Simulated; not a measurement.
# Single-point calculation of GeSb$_{2}$Te$_{4}$

- system: GeSb$_{2}$Te$_{4}$ (R-3m, 7 atoms in the cell)
- method: DFT, PBE, plane waves, PAW, no spin polarisation

The structure derives from a Materials Project entry. Figures and captions count atoms from 1; the log counts them from 0 in places.

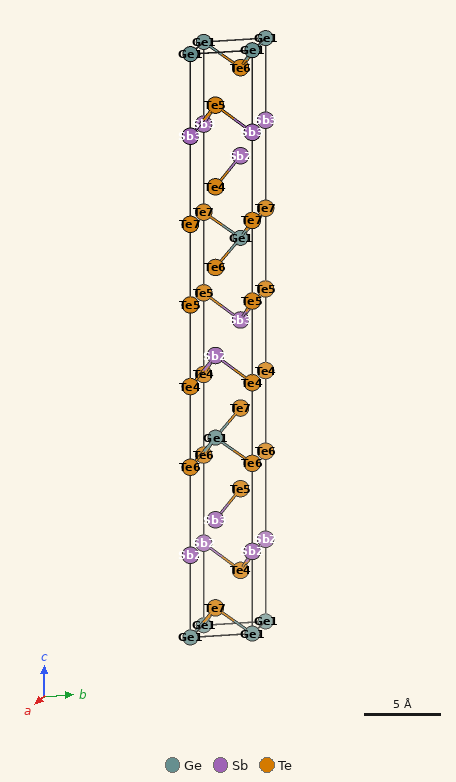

*The structure (ball-and-stick view of the cell 3 times as large as that of the calculation, set on its symmetry axes, seen at an oblique angle; atoms are numbered from 1 in the order of the input).*

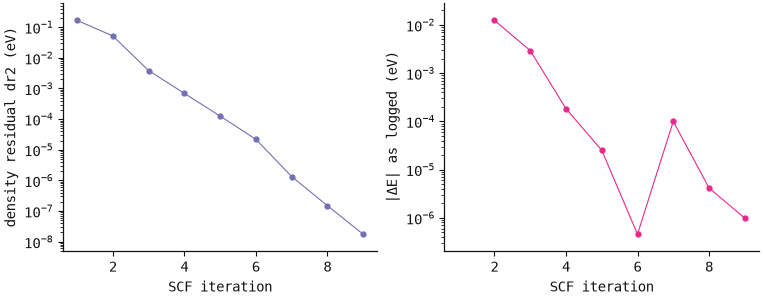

*Convergence of the self-consistent field: density residual dr2 and size of the energy change against the SCF iteration.*

The residual falls at every step.

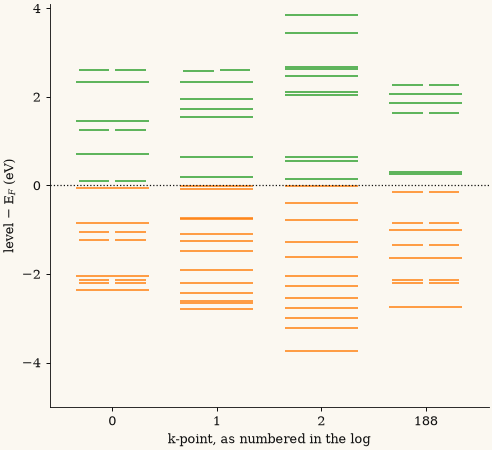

*Kohn–Sham levels near the Fermi level (dotted) at the few k-points that the log prints; levels within 0.02 eV of each other stand side by side.*

The system is metallic on the full mesh.

These pictures come from the run below.

## Input
```yaml
crystal:
  lattice:
    - [2.1627800664, 1.2486816535, 13.1552326128]
    - [-2.1627800664, 1.2486816535, 13.1552326128]
    - [0.0, -2.497363307, 13.1552326128]
  atoms:
    - { symbol: Ge, position: [0.0, 0.0, 0.0] }
    - { symbol: Sb, position: [0.1407929461, 0.1407929461, 0.1407929461] }
    - { symbol: Sb, position: [0.8592070539, 0.8592070539, 0.8592070539] }
    - { symbol: Te, position: [0.4300142413, 0.4300142413, 0.4300142413] }
    - { symbol: Te, position: [0.5699857587, 0.5699857587, 0.5699857587] }
    - { symbol: Te, position: [0.2917905363, 0.2917905363, 0.2917905363] }
    - { symbol: Te, position: [0.7082094637, 0.7082094637, 0.7082094637] }
basis:
  ecutwfc: 420
kpoints:
  mp_grid: { grid: [12, 12, 12] }
hamiltonian:
  xc: pbe
scf:
  occupations: { method: tetrahedron }
output:
  forces: true
  eigenvalues: true
  stress: true
```

Command:
```bash
dft run input.yaml --threads 2 --pin off --max-ram 5120MiB --backend cpu --events-out ev --progress --plain --runs-dir out
```

## Output
```
Warning: output.forces, output.stress, relax.cell or npt_langevin: where a Kohn–Sham band that disperses or a degenerate level is filled in part under the method tetrahedron, the forces or the stress that this run publishes need not agree with its energy (scf.occupations.method in the input reference, under Limitations); prefer a smearing scheme for the forces or the stress
basis.fft_grid_basis auto: the FFT boxes are laid along the combinations [[1, 0, -1], [0, 1, -1], [0, 0, 1]] of the cell's own vectors, 4.326, 4.326 and 13.390 Å long. The dense box has 30×30×90 points. Along the cell's own vectors, as sized, it would have 90×90×90, 9.00 times as many. Of the 12 symmetry operations that the crystal satisfies within crystal.symmetry.tolerance (time reversal apart; of a slab, those that keep its plane) the dense box along the cell's own vectors carries 12, and the one as laid loses 8 of those. basis.fft_grid_basis: typed keeps the cell's own vectors: state it where this run's energies or levels are differenced outside the engine with another run's, or held beside a run that keeps those vectors.
Engine: dft, aarch64-unknown-linux-gnu
Pseudopotentials: kind: paw
Pseudopotential: Ge, paw, valence charge 14, recommended cutoff 420 eV (normal), Ge.paw
Pseudopotential: Sb, paw, valence charge 15, recommended cutoff 420 eV (normal), Sb.paw
Pseudopotential: Te, paw, valence charge 16, recommended cutoff 420 eV (normal), Te.paw
Functional definition: PBE
  parameter kappa = 0.804
  parameter beta = 0.06672455060314922
  exchange = pbe_x(kappa = kappa, mu = beta*pi^2/3)
  correlation = pbe_c(beta = beta)
Crystal: 7 atoms, lattice volume = 213.164 Å³
Basis set: ecut = 420 eV, 4189 PW (Γ), FFT grids on a1−a3, a2−a3, a3, exchange–correlation on 60×60×180 points (8 copies of the dense FFT grid, shifted against one another)
Bands: 65, of which v1, the nominal top of the filled ones, is band 54 counted from 1 (53 counted from 0)
Symmetry: 12 space group operations
Space group: R-3m (ITA 166), of the structure as read, at distance tolerance 6.0e-5 Å
k-points: 189 of 1728
Non-local potential: Ge, projectors of the file, l = 0: 2, l = 1: 2, l = 2: 3, l = 3: 1
Non-local potential: Sb, projectors of the file, l = 0: 2, l = 1: 2, l = 2: 2, l = 3: 2
Non-local potential: Te, projectors of the file, l = 0: 2, l = 1: 2, l = 2: 2, l = 3: 2
PAW form: soft (Blöchl's): semilocal exchange-correlation on the pseudo side does not see the compensation charge
PAW one-centre angular grid: Ge, 590 points (default); XC on 64 Gauss nodes
PAW one-centre angular grid: Sb, 590 points (default); XC on 64 Gauss nodes
PAW one-centre angular grid: Te, 590 points (default); XC on 64 Gauss nodes
Initial density: superposition of atomic densities (neutral atoms: chi_scale 0, normalization atom), corrected by the library's trained network
Initial wavefunctions: pseudopotential atomic-orbital guess
Functional: x = pbe(κ = 0.804, μ = 0.2195149727645171), c = pbe(β = 0.06672455060314922)
SCF iter   1: F=—  HF=-45183.763279 eV  |F-HF|=—  |Δ(HF+E_count)|=         —  Δρ=2.86e-3  dr2=1.67e-1  ethr=1.77e-3  ⟨swp⟩=6.5  Hψ=46562  notcnv=0  defer=26
preconditioner: auto → Kerker (q_TF=auto, 2.436 Å⁻¹)  [metal: no gap  n_scr=58 (ndim 8)  ℏωp=15.7 eV  f_vac=0.009]
SCF iter   2: F=—  HF=-45183.750922 eV  |F-HF|=—  |Δ(HF+E_count)|=   1.24e-2  Δρ=1.46e-3  dr2=5.19e-2  ethr=1.54e-4  ⟨swp⟩=1.9  Hψ=16090  notcnv=0  defer=501
SCF iter   3: F=—  HF=-45183.747981 eV  |F-HF|=—  |Δ(HF+E_count)|=   2.94e-3  Δρ=4.68e-4  dr2=3.85e-3  ethr=4.81e-5  ⟨swp⟩=2.1  Hψ=12908  notcnv=0  defer=804
SCF iter   4: F=—  HF=-45183.747798 eV  |F-HF|=—  |Δ(HF+E_count)|=   1.83e-4  Δρ=2.57e-4  dr2=6.92e-4  ethr=3.57e-6  ⟨swp⟩=2.4  Hψ=17483  notcnv=0  defer=804
SCF iter   5: F=—  HF=-45183.747823 eV  |F-HF|=—  |Δ(HF+E_count)|=   2.52e-5  Δρ=1.34e-4  dr2=1.26e-4  ethr=6.41e-7  ⟨swp⟩=2.0  Hψ=17292  notcnv=0  defer=804
SCF iter   6: F=—  HF=-45183.747823 eV  |F-HF|=—  |Δ(HF+E_count)|=   4.57e-7  Δρ=6.58e-5  dr2=2.19e-5  ethr=1.17e-7  ⟨swp⟩=2.4  Hψ=17542  notcnv=0  defer=804
SCF iter   7: F=—  HF=-45183.747723 eV  |F-HF|=—  |Δ(HF+E_count)|=   1.00e-4  Δρ=1.99e-5  dr2=1.34e-6  ethr=2.03e-8  ⟨swp⟩=2.6  Hψ=17725  notcnv=0  defer=804
SCF iter   8: F=—  HF=-45183.747727 eV  |F-HF|=—  |Δ(HF+E_count)|=   4.17e-6  Δρ=5.70e-6  dr2=1.49e-7  ethr=1.24e-9  ⟨swp⟩=4.0  Hψ=24207  notcnv=0  defer=804
SCF iter   9: F=-45183.747728 eV  HF=-45183.747728 eV  |F-HF|=9.31e-10  |Δ(HF+E_count)|=   9.80e-7  Δρ=1.84e-6  dr2=1.75e-8  ethr=9.26e-11  ⟨swp⟩=8.0  Hψ=48406  notcnv=0
SCF 1 converged in 9 iterations: F = -45183.747728 eV  dr2 = 1.75e-8
  greatest PAW one-centre occupation: 0.998 electrons in one spin orbital (limit 2), on the Ge atom at site 0 (counted from 0), in its partial waves of l = 2
SCF converged after 9 iterations
Stability not checked: this state was not tested for a lower state beside it, because cold or Methfessel-Paxton smearing, or corrected tetrahedra, fill the levels in a way that the test cannot read (fill_not_monotonic; see scf.lower_state_search)
Free energy (F): -45183.747728 eV
Harris-Foulkes:  -45183.747728 eV  (|F-HF|=9.31e-10)
Internal energy: -45183.747674 eV  (E = F + TS)
E sigma→0 (E₀):  -45183.747728 eV
Entropy (-TS):   -0.000055 eV (-0.008 meV/atom)
Fermi energy:    9.378744 eV
--- Per-component energies (eV) ---
  E_band       = -1508.118207
  E_kinetic    = 1241.455677
  E_local      = -10393.095517  (includes V_loc(G=0)·N_el)
  E_nonlocal   = -103.999001
  E_hartree    = 5614.023807
  E_xc         = -847.838812
  E_vxc        = -670.944313  (∫ρ·V_xc dr)
  E_paw        = -29813.182525  (= ΣΔE_a)
  E_vpaw       = -2809.582381  (= ΣTr[D̂ρ^β])
  E_aug_tail   = -0.000494  (compensation charges beyond the density's cutoff)
  E_ewald      = -10881.110810
  E_smearing   = -0.000055  (= −TS)
  E_closure    = -0.000000  (closes the sum)
  Σ components = -45183.747728   (vs F -45183.747728, Δ=0.00e0)
--- Forces (eV/Å), atoms counted from 1 ---
  atom   1  Ge    -0.00000000     0.00000000    -0.00000000
  atom   2  Sb     0.00000000     0.00000000    -0.00805595
  atom   3  Sb     0.00000000    -0.00000000     0.00805595
  atom   4  Te     0.00000000    -0.00000000    -0.01325081
  atom   5  Te     0.00000000     0.00000000     0.01325081
  atom   6  Te     0.00000000    -0.00000000    -0.01517730
  atom   7  Te     0.00000000     0.00000000     0.01517730
  max |Σ_I F_I| component: 1.73e-18 eV/Å
--- Stress (GPa, compression-positive) ---
       -0.025908       0.000000       0.000000
        0.000000      -0.025908      -0.000000
        0.000000      -0.000000       0.117424
  P = ⅓ Tr σ = 0.0219 GPa (0.219 kbar)
--- Band table (eV; the first three rows and the last of 189) ---
  k-point 0: bands = ["-28.1433", "-28.1433", "-28.1362", "-28.1362", "-28.1362", "-28.1362", "-28.1250", "-28.1250", "-28.1250", "-28.1250", "-27.2937", "-27.2934", "-27.2878", "-27.2878", "-27.2866", "-27.2866", "-27.2703", "-27.2703", "-27.2703", "-27.2703", "-19.9569", "-19.9569", "-19.9290", "-19.9290", "-19.9263", "-19.9004", "-19.9004", "-19.8946", "-19.8743", "-19.8743", "-15.2099", "-15.2099", "-15.2074", "-15.2036", "-15.2036", "-3.8118", "-3.4079", "-2.6229", "-1.2525", "-0.2797", "2.4080", "3.0194", "7.0251", "7.1745", "7.1745", "7.2442", "7.2442", "7.3274", "8.1355", "8.1355", "8.3198", "8.3198", "8.5377", "9.3200", "9.4840", "9.4840", "10.0910", "10.6198", "10.6198", "10.8381", "11.7243", "11.9795", "11.9795", "13.9581", "14.2513"]
  k-point 1: bands = ["-28.1433", "-28.1433", "-28.1363", "-28.1363", "-28.1362", "-28.1362", "-28.1250", "-28.1250", "-28.1249", "-28.1249", "-27.2936", "-27.2934", "-27.2878", "-27.2878", "-27.2867", "-27.2866", "-27.2704", "-27.2703", "-27.2703", "-27.2702", "-19.9567", "-19.9559", "-19.9290", "-19.9284", "-19.9256", "-19.9007", "-19.9005", "-19.8949", "-19.8756", "-19.8743", "-15.2101", "-15.2099", "-15.2073", "-15.2036", "-15.2035", "-3.7524", "-3.3567", "-2.5656", "-1.2297", "-0.2560", "2.3145", "2.9422", "6.5923", "6.7224", "6.7621", "6.9599", "7.1717", "7.4632", "7.8933", "8.1292", "8.2838", "8.6158", "8.6405", "9.3070", "9.3571", "9.5781", "10.0257", "10.9252", "11.1102", "11.3347", "11.7223", "11.9703", "11.9748", "13.7767", "14.0129"]
  k-point 2: bands = ["-28.1432", "-28.1431", "-28.1363", "-28.1363", "-28.1363", "-28.1363", "-28.1249", "-28.1249", "-28.1246", "-28.1246", "-27.2935", "-27.2933", "-27.2878", "-27.2878", "-27.2868", "-27.2866", "-27.2704", "-27.2703", "-27.2700", "-27.2699", "-19.9562", "-19.9530", "-19.9292", "-19.9265", "-19.9236", "-19.9018", "-19.9011", "-19.8958", "-19.8793", "-19.8744", "-15.2106", "-15.2098", "-15.2071", "-15.2036", "-15.2032", "-3.5771", "-3.2061", "-2.3998", "-1.1674", "-0.2059", "2.0441", "2.6975", "5.6444", "6.1643", "6.3891", "6.6158", "6.8344", "7.1091", "7.3418", "7.7526", "8.1055", "8.6068", "8.9770", "9.3743", "9.5316", "9.9220", "10.0096", "11.4153", "11.4859", "11.8486", "12.0020", "12.0573", "12.8158", "13.2231", "14.2077"]
  k-point 188: bands = ["-28.1433", "-28.1433", "-28.1362", "-28.1362", "-28.1362", "-28.1362", "-28.1250", "-28.1250", "-28.1250", "-28.1250", "-27.2937", "-27.2934", "-27.2877", "-27.2877", "-27.2866", "-27.2866", "-27.2703", "-27.2703", "-27.2703", "-27.2703", "-19.9568", "-19.9568", "-19.9290", "-19.9290", "-19.9262", "-19.9004", "-19.9004", "-19.8946", "-19.8743", "-19.8743", "-15.2099", "-15.2099", "-15.2074", "-15.2036", "-15.2036", "-3.7138", "-3.5974", "-2.3166", "-1.6972", "0.1342", "1.8679", "3.4555", "6.6413", "7.1824", "7.1824", "7.2372", "7.2372", "7.7365", "8.0326", "8.0326", "8.3786", "8.5323", "8.5323", "9.2358", "9.2358", "9.6432", "9.6794", "11.0125", "11.0125", "11.2455", "11.4399", "11.6544", "11.6544", "13.9019", "14.5230"]
```

## Results in brief

| quantity | value |
| --- | --- |
| outcome | converged |
| space group (tolerance 0.01 Å) | R-3m (166) |
| electrons treated | 108 |
| free energy | −45183.7477 eV |
| Fermi energy | 9.379 eV |
| gap on the k-point mesh | none (metallic) |
| pressure | 0.02 GPa |
| largest force (length of the vector) | 0.015 eV/Å |
| hardware | 2 threads of Arm Neoverse V2, 24 GiB of memory available, shared host |
| wall time | 67 s (CPU time 2.2 min) |
| peak memory | 1.7 GiB |

## Remarks

Settings chosen away from the usual ones: scf.occupations.width removed; scf.occupations.method set to tetrahedron (from gaussian). The program warns: forces and stress from tetrahedron occupations may miss the slope of the energy.
